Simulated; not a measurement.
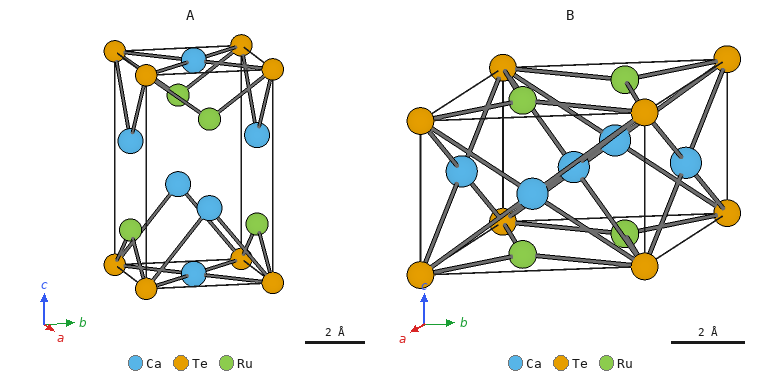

Two structures of Ca₃TeRu₂, each relaxed to rest (conventional cells in solid outline, small ones repeated, not to one scale). Method: DFT PBE, scalar-relativistic, plane waves, PAW, without spin polarisation.

### Characterise the two forms.

A: 6 atoms a cell on a primitive tetragonal lattice, P-4m2. B: CeCo₃B₂ type, P6/mmm.

### Which structure wins energetically, and by what margin?

A is lower, by 462 meV/atom at this level of theory (energies at zero smearing). Volumes: A 24.2, B 24.5 Å³/atom.

One or both may be structure types tried for this composition rather than known phases.

Cost: of two timed runs behind this (PBE single point; inputs of 6 atoms), the shorter took 81 s of wall time and the longer 3.4 min, on one thread of Arm Neoverse V2. The hosts were shared, and the program was a development build.
